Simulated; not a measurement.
# Vibrational modes of YIn₃

YIn₃ (space group Pm3̄m, No. 221); a = 4.513 Å. The arrows show how the atoms move in two of the vibrations at the zone centre; half a period later all arrows turn round. Modes computed with LDA by linear response on a 2 × 2 × 2 mesh of wavevectors, at the computed lattice constants.

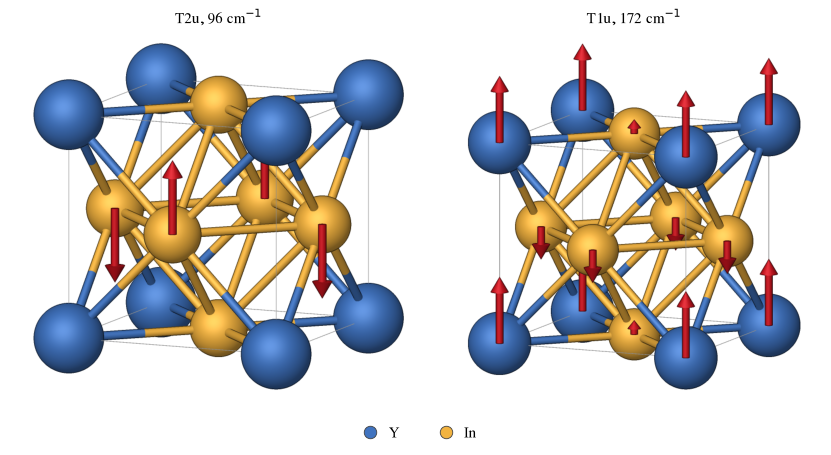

- The T2u mode at 96 cm⁻¹ is threefold, so the motion can also point elsewhere; in it the Y atom stays at rest and the In atoms move.
- The T1u mode at 172 cm⁻¹ is threefold, so the motion can also point elsewhere; in it Y has 59 % of the kinetic energy.

Measured cost: 7.4 min on 2 threads of AMD EPYC 7R43 (Zen 3), shared host (DFPT phonons, LDA, YIn3, 4 atoms, k-mesh 8×8×8, cutoff 420 eV, q-mesh 2×2×2).
